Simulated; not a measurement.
## Debugging a many-body input for CaF2 (Fluorite)

What is wrong with this input for CaF2 (Fluorite)?

Program: an electronic-structure code. Level of theory: G0W0 on PBE, plane waves, PAW. Results are calculated unless marked as measured.

## (1) Set-up

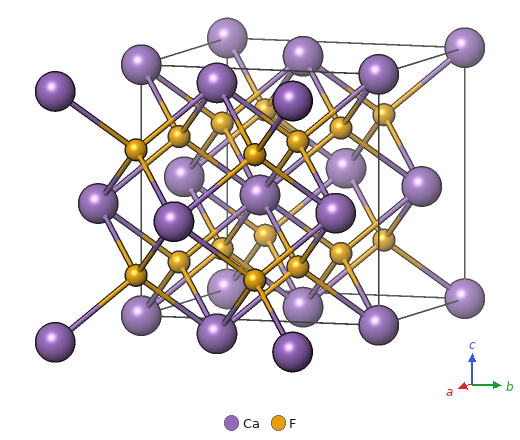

The cell as given, slightly off an axis (calcium purple, fluorine orange). 2×1×1 cells are drawn. This picture shows the conventional cell, with its axes. Some periodic images of atoms are drawn too.

As a file:

```cif
data_structure
_symmetry_space_group_name_H-M 'P 1'
_symmetry_Int_Tables_number 1
_cell_length_a 3.8622
_cell_length_b 3.8622
_cell_length_c 3.8622
_cell_angle_alpha 60.000
_cell_angle_beta 60.000
_cell_angle_gamma 60.000
_cell_volume 40.74
loop_
_atom_site_label
_atom_site_type_symbol
_atom_site_fract_x
_atom_site_fract_y
_atom_site_fract_z
_atom_site_occupancy
Ca1 Ca 0.00000 0.00000 0.00000 1
F2 F 0.25000 0.25000 0.25000 1
F3 F 0.75000 0.75000 0.75000 1
```

The cell and positions come from the Crystallography Open Database and are kept as given unless a step says otherwise. The default PAW set here is soft_2. Its files were made with PBE.

## (2) First try

File input.yaml:

```yaml
crystal:
  lattice:
    - [0.0, 2.731, 2.731]
    - [2.731, 0.0, 2.731]
    - [2.731, 2.731, 0.0]
  atoms:
    - { symbol: Ca, position: [0.0, 0.0, 0.0] }
    - { symbol: F, position: [0.25, 0.25, 0.25] }
    - { symbol: F, position: [0.75, 0.75, 0.75] }
kpoints:
  mp_grid: { grid: [4, 4, 4] }
hamiltonian:
  xc: pbe
scf:
  occupations: { method: fixed }
gw:
  n_empty_bands: 42
  ecut_chi: 2
  qp_bands: [v2, c2]
  qp_kpoints: band_edges
  screening: { model: contour_deformation }
```

On the command line:

```sh
$ dft run input.yaml --threads 3 --pin off --max-ram 92160MiB --backend cuda --events-out ev --progress --plain --runs-dir out --devices 1 --max-vram 13GiB  # rebuilt from the run's record
```

Numbers of over 12 decimals in the logs are rounded to 6 here.

What it wrote:

```text
GPUs: using 1 of 1 available (devices: 1).
Engine: dft, x86_64-unknown-linux-gnu
Pseudopotentials: kind: paw
Pseudopotential: Ca, paw, valence charge 10, recommended cutoff 420 eV (normal), Ca.paw
Pseudopotential: F, paw, valence charge 7, recommended cutoff 420 eV (normal), F.paw
Functional definition: PBE
  parameter kappa = 0.804
  parameter beta = 0.066725
  exchange = pbe_x(kappa = kappa, mu = beta*pi^2/3)
  correlation = pbe_c(beta = beta)
device memory: the entry about to start is reckoned to put 0.8 GiB on a device that reports 51.8 GiB free (of which the cap on the GPU budget leaves the run 13.0 GiB)
GPU FFT provider: cuFFT
GPU libraries: cuBLAS 13.8.2, cuFFT 12.4.0, cuSOLVER 12.3.4
Crystal: 3 atoms, lattice volume = 40.738 Å³
Basis set: ecut = 420 eV, 821 PW (Γ)
Bands: 16, of which v1, the nominal top of the filled ones, is band 12 counted from 1 (11 counted from 0)
Symmetry: 48 space group operations
Space group: Fm-3m (ITA 225), of the structure as read, at distance tolerance 3.4e-5 Å
k-points: 8 of 64
Non-local potential: Ca, projectors of the file, l = 0: 3, l = 1: 2, l = 2: 2
Non-local potential: F, projectors of the file, l = 0: 2, l = 1: 2, l = 2: 1
PAW form: soft (Blöchl's): semilocal exchange-correlation on the pseudo side does not see the compensation charge
PAW one-centre angular grid: Ca, 110 points (default); XC on 64 Gauss nodes
PAW one-centre angular grid: F, 110 points (default); XC on 64 Gauss nodes
Initial density: superposition of atomic densities (neutral atoms: chi_scale 0, normalization atom), corrected by the library's trained network
Initial wavefunctions: pseudopotential atomic-orbital guess
GPU buffer pool allocated for 19683 grid points (all kernels)
GPU transforms: local potential and band sums: pruned to the plane-wave sphere, on 25×25×25
Functional: x = pbe(κ = 0.804, μ = 0.219515), c = pbe(β = 0.066725)
SCF iter   1: F=—  HF=-3439.803979 eV  |F-HF|=—  |Δ(HF+E_count)|=         —  Δρ=1.08e-3  dr2=3.18e-4  ethr=1.77e-3  ⟨swp⟩=4.2  Hψ=636  notcnv=0  defer=9
preconditioner: auto → none  [insulator: Δε(μ)=7.307 eV  Ē_g=18.426 eV  n_scr=14 (ndim 8)  ℏωp=27.3 eV  f_vac=0.118  ε∞_Penn≈3.2]
SCF iter   2: F=—  HF=-3439.804248 eV  |F-HF|=—  |Δ(HF+E_count)|=   2.68e-4  Δρ=1.42e-3  dr2=5.93e-4  ethr=1.32e-6  ⟨swp⟩=2.2  Hψ=308  notcnv=0  defer=14
SCF iter   3: F=—  HF=-3439.804125 eV  |F-HF|=—  |Δ(HF+E_count)|=   1.23e-4  Δρ=4.81e-4  dr2=7.72e-5  ethr=1.32e-6  ⟨swp⟩=2.0  Hψ=190  notcnv=0  defer=13
SCF iter   4: F=—  HF=-3439.804153 eV  |F-HF|=—  |Δ(HF+E_count)|=   2.76e-5  Δρ=9.76e-5  dr2=2.86e-6  ethr=3.22e-7  ⟨swp⟩=2.0  Hψ=186  notcnv=0  defer=11
iter 5 did not close the SCF: its close was put off for the readings that it lacked (scf_convergence_deferred on its scf_iter line)
SCF iter   5: F=-3439.804156 eV  HF=-3439.804156 eV  |F-HF|=3.88e-8  |Δ(HF+E_count)|=   3.65e-6  Δρ=1.54e-5  dr2=5.82e-8  ethr=1.19e-8  ⟨swp⟩=2.4  Hψ=195  notcnv=0  defer=15
SCF iter   6: F=-3439.804156 eV  HF=-3439.804156 eV  |F-HF|=4.98e-10  |Δ(HF+E_count)|=   6.17e-9  Δρ=2.59e-6  dr2=2.08e-9  ethr=2.42e-10  ⟨swp⟩=3.4  Hψ=586  notcnv=0
SCF 1 converged in 6 iterations: F = -3439.804156 eV  dr2 = 2.08e-9
[...]
device memory: the entry about to start is reckoned to put 1.1 GiB on a device that reports 51.8 GiB free (of which the cap on the GPU budget leaves the run 13.0 GiB)
NSCF: frozen V_eff on 8 k-points
[...]
device memory: the entry about to start is reckoned to put 1.1 GiB on a device that reports 51.8 GiB free (of which the cap on the GPU budget leaves the run 13.0 GiB)
NSCF: frozen V_eff on 8 k-points
G₀W₀ screening: q 1/8
[... further progress lines ...]
device memory: the entry about to start is reckoned to put 0.3 GiB on a device that reports 54.4 GiB free (of which the cap on the GPU budget leaves the run 13.0 GiB)
NSCF: frozen V_eff on 1 k-points
SCF converged after 6 iterations
Free energy (F): -3439.804156 eV
Harris-Foulkes:  -3439.804156 eV  (|F-HF|=4.98e-10)
Internal energy: -3439.804156 eV  (E = F + TS)
E sigma→0 (E₀):  -3439.804156 eV
Fermi energy:    3.326400 eV
--- Per-component energies (eV) ---
  E_band       = -186.470067
  E_kinetic    = 694.005417
  E_local      = -1788.710948  (includes V_loc(G=0)·N_el)
  E_nonlocal   = 210.152995
  E_hartree    = 636.789578
  E_xc         = -299.056800
  E_vxc        = -378.623382  (∫ρ·V_xc dr)
  E_paw        = -1259.598143  (= ΣΔE_a)
  E_vpaw       = -196.876274  (= ΣTr[D̂ρ^β])
  E_aug_tail   = 0.004108  (compensation charges beyond the density's cutoff)
  E_ewald      = -1633.390363
  E_smearing   = -0.000000  (= −TS)
  E_closure    = 0.000000  (closes the sum)
  Σ components = -3439.804156   (vs F -3439.804156, Δ=0.00e0)
--- Band table (eV; the first three rows and the last of 8) ---
  k-point 0: bands = [... 8 lower, 1.2228, 3.0718, 3.0718, 3.0718, 10.6274, 12.4977, 12.4977, 14.5525]
  k-point 1: bands = [... 8 lower, 1.6498, 2.5139, 2.8182, 2.8182, 11.9290, 12.6073, 12.6073, 14.1687]
  k-point 2: bands = [... 8 lower, 2.0416, 2.0900, 2.4914, 2.4914, 12.7124, 12.7124, 13.0781, 14.0692]
  k-point 7: bands = [... 8 lower, 2.2864, 2.2864, 3.0492, 3.2363, 11.7759, 13.0749, 13.2631, 13.2631]
--- G₀W₀: contour deformation, 5 samples at zero and on the imaginary axis and 1 off it, 64 q-points, 42 empty bands' worth ---
  eigenvalues of the whole cell's RPA ε∞ on this k-mesh (on a slab, of 1 + 4πα/V) = 2.3422, 2.3422, 2.3422; static W/v taken at q = 0 is 0.426945
  bands read: the sum over 54 bands ends inside a degenerate multiplet in 1 slot, whose members it reads at an even weight; the widest, k=3: bands 54 to 55 (counted from 1) at 1/2 each
  gw.qp_kpoints: band_edges: 8 of 8 stored k-points solved, in 1 pass; an edge of the gap read off the rows below is read off those points alone
  `?` marks the rows in doubt; gw_qp.tsv's column doubts and the gw_qp event give each row's grounds
    ik  band        ε_KS         Σx   Σc(E_QP)       V_xc       Z   E_QP_lin       E_QP  E_QP is
     0    11      3.0718   -31.6666     2.3217   -23.9149  0.9290    -2.5468    -2.3582  root ?
     0    12      3.0718   -31.6666     2.3217   -23.9149  0.9290    -2.5468    -2.3582  root ?
     0    13     10.6274    -5.9702    -1.8422   -10.2757  0.9324    13.1158    13.0908  root
     0    14     12.4977    -7.9353    -2.3315   -15.6105  0.9293    18.0215    17.8413  root ?
     1    11      2.8182   -31.2427     2.3441   -23.4784  0.9284    -2.7942    -2.6020  root ?
     1    12      2.8182   -31.2427     2.3441   -23.4784  0.9284    -2.7942    -2.6020  root ?
     1    13     11.9290    -6.9679    -1.9168   -11.5316  0.9306    14.6074    14.5759  root
     1    14     12.6073    -8.2603    -2.3406   -15.9083  0.9289    18.0946    17.9148  root ?
     2    11      2.4914   -31.0300     2.3777   -23.1668  0.9280    -3.1969    -2.9940  root ?
     2    12      2.4914   -31.0300     2.3777   -23.1668  0.9280    -3.1969    -2.9940  root ?
     2    13     12.7124    -8.3910    -2.3604   -16.0776  0.9285    18.2263    18.0386  root ?
     2    14     12.7124    -8.3910    -2.3604   -16.0776  0.9285    18.2263    18.0386  root ?
     3    11      3.0728   -31.7013     2.3354   -23.9634  0.9287    -2.5178    -2.3298  root ?
     3    12      3.0728   -31.7013     2.3354   -23.9634  0.9287    -2.5178    -2.3298  root ?
     3    13     11.9429    -8.2613    -2.1016   -14.1081  0.9291    15.7618    15.6881  root
     3    14     12.8142    -6.8853    -2.0575   -12.6462  0.9301    16.5876    16.5175  root
     4    11      2.8415   -31.2632     2.3517   -23.5047  0.9283    -2.7571    -2.5652  root ?
     4    12      2.9226   -31.3856     2.3524   -23.6526  0.9282    -2.6478    -2.4579  root ?
     4    13     11.8833    -8.0641    -2.1556   -14.3573  0.9292    16.1144    16.0208  root
[...]
5    13     12.0989    -7.5056    -2.1394   -13.7879  0.9296    16.3345    16.2416  root
[...]
6    12      3.3264   -32.0905     2.3205   -24.3578  0.9291    -2.2717    -2.0859  root ?
     6    13     11.4531    -8.0182    -2.1167   -14.0188  0.9295    15.4159    15.3369  root
     6    14     12.8490    -9.2746    -2.3068   -16.9886  0.9301    18.4376    18.2562  root ?
     7    11      3.0492   -31.4922     2.3532   -23.8175  0.9280    -2.4572    -2.2723  root ?
     7    12      3.2363   -31.9515     2.3228   -24.2035  0.9291    -2.3764    -2.1890  root ?
     7    13     11.7759    -8.2465    -2.1424   -14.4034  0.9291    15.8774    15.7903  root
     7    14     13.0749    -8.5497    -2.4276   -16.5745  0.9280    18.8901    18.6721  root ?
```

Wall time 3.2 s (1 × NVIDIA H100 80GB HBM3 (shared by 6 runs) with 3 threads of AMD EPYC 7R13 (Zen 3), shared host); peak memory 0.98 GiB.

Q: What is the fault?

The run ended normally, though the input holds a fault or crude settings.

The fault: screening cutoff of a few eV. Such a cutoff keeps only a few plane waves in the dielectric matrix, so local fields and the Coulomb hole are lost.

It printed a gap of 15.18 eV, which is an artefact of the settings.

## (3) A better input

G0W0 replaces the xc potential by the self-energy, built once from these orbitals. Only a window of levels is corrected, while the sums run over the empty bands that the input names.

Changes to input.yaml since step 2:

```diff
@@ -10,3 +10,3 @@
 kpoints:
-  mp_grid: { grid: [4, 4, 4] }
+  mp_grid: { grid: [6, 6, 6] }
 hamiltonian:
@@ -17,3 +17,3 @@
   n_empty_bands: 42
-  ecut_chi: 2
+  ecut_chi: 60
   qp_bands: [v2, c2]
```

What it wrote:

```text
GPUs: using 1 of 1 available (devices: 1).
[...]
GPU FFT provider: cuFFT
GPU libraries: cuBLAS 13.8.2, cuFFT 12.4.0, cuSOLVER 12.3.4
Crystal: 3 atoms, lattice volume = 40.738 Å³
Basis set: ecut = 420 eV, 821 PW (Γ)
Bands: 16, of which v1, the nominal top of the filled ones, is band 12 counted from 1 (11 counted from 0)
Symmetry: 48 space group operations
[...]
k-points: 16 of 216
[...]
GPU buffer pool allocated for 19683 grid points (all kernels)
[...]
SCF iter   1: F=—  HF=-3439.803417 eV  |F-HF|=—  |Δ(HF+E_count)|=         —  Δρ=6.22e-4  dr2=6.34e-5  ethr=1.77e-3  ⟨swp⟩=4.1  Hψ=1297  notcnv=0  defer=16
[...]
SCF iter   7: F=-3439.803808 eV  HF=-3439.803808 eV  |F-HF|=4.22e-9  |Δ(HF+E_count)|=   7.19e-8  Δρ=3.60e-6  dr2=4.80e-9  ethr=4.17e-10  ⟨swp⟩=5.6  Hψ=1138  notcnv=0
SCF 1 converged in 7 iterations: F = -3439.803808 eV  dr2 = 4.80e-9
[...]
5    14     12.8655    -8.2786    -4.4542   -16.1838  0.8519    16.4356    16.3165  root ?
[...]
6    14     12.8702    -8.4446    -4.4150   -16.2788  0.8512    16.4064    16.2894  root ?
[...]
7    14     12.7219    -8.5438    -4.3097   -16.1920  0.8524    16.1680    16.0604  root ?
[...]
12    14     12.8490    -9.2856    -4.2413   -16.9885  0.8585    16.4146    16.3106  root ?
[...]
13    14     12.9481    -8.3418    -4.4436   -16.2098  0.8514    16.4905    16.3725  root ?
[...]
14    13     11.8884    -8.0527    -3.6722   -14.3147  0.8621    14.5294    14.4781  root
    14    14     12.9756    -8.5010    -4.4600   -16.4176  0.8502    16.5543    16.4322  root ?
    15    11      3.0223   -31.4522     5.5680   -23.7771  0.8010     0.8666     0.9152  root
    15    12      3.2647   -31.9754     5.6216   -24.2495  0.8019     1.1131     1.1604  root
    15    13     11.6804    -8.1849    -3.5862   -14.2938  0.8626    14.2503    14.2030  root
    15    14     13.0270    -9.2803    -4.2573   -17.0070  0.8578    16.6027    16.4964  root ?
[key lines of the parts left out:]
SCF converged after 7 iterations
Free energy (F): -3439.803808 eV
Fermi energy:    3.326241 eV
```

Wall time 8.6 s (1 × NVIDIA H100 80GB HBM3 (shared by 6 runs) with 3 threads); peak memory 0.98 GiB.

This step gave:

| Property | Result |
| --- | --- |
| bands summed | 54 |
| RPA ε∞ on this mesh (eigenvalues) | 2.201, 2.201, 2.201 |
| plane waves in the screening matrix | 51 |
| q-points in the mesh | 216 |
| G0W0 gap on the mesh | 10.43 eV |
| k of the valence top | 0, -0.5, -0.5 |
| k of the conduction bottom | 0, 0, 0 |
| starting gap on the mesh | 7.301 eV |
| Z at the valence top | 0.8021 |
| Z at the conduction bottom | 0.8860 |
| least direct G0W0 gap on the computed points | 10.73 eV |

The gap on the mesh goes from 7.30 eV to 10.43 eV, a correction of +3.13 eV. Between the two edge states, bare exchange in place of the xc potential would open the gap by 12.00 eV, and correlation takes back 8.87 eV.

## (4) Summary of results

```
first try  : converged after 3.2 s
better run : G0W0 gap on the mesh 10.43 eV (6×6×6 mesh, 42 empty bands, screening to 60 eV)
```

What this shows: The second run differs in: mesh and screening cutoff (eV). Bands and cutoff are finite, so the gap is not at the basis limit. The miss can reach some tenths of an eV and take either sign; the mesh is an error of its own.

[Paths, hosts, dates, memory and timing lines, banners, echoed tables and standing remarks are left out of the program output.]

[Logs are printed without paths, hosts, clocks, repeated set-up lines and the standing remarks that a program may print on its own settings, such as how far it seeks lower states.]

[Runs of the session that timed out or met a known fault of the program may be left out.]

[Cells called generated may have been cut or substituted from an entry of the Crystallography Open Database or the Materials Project.]

[Hosts, paths, dates, database ids (printed as entryN), source tags and the programs' standing remarks are cut or masked in the printed files.]
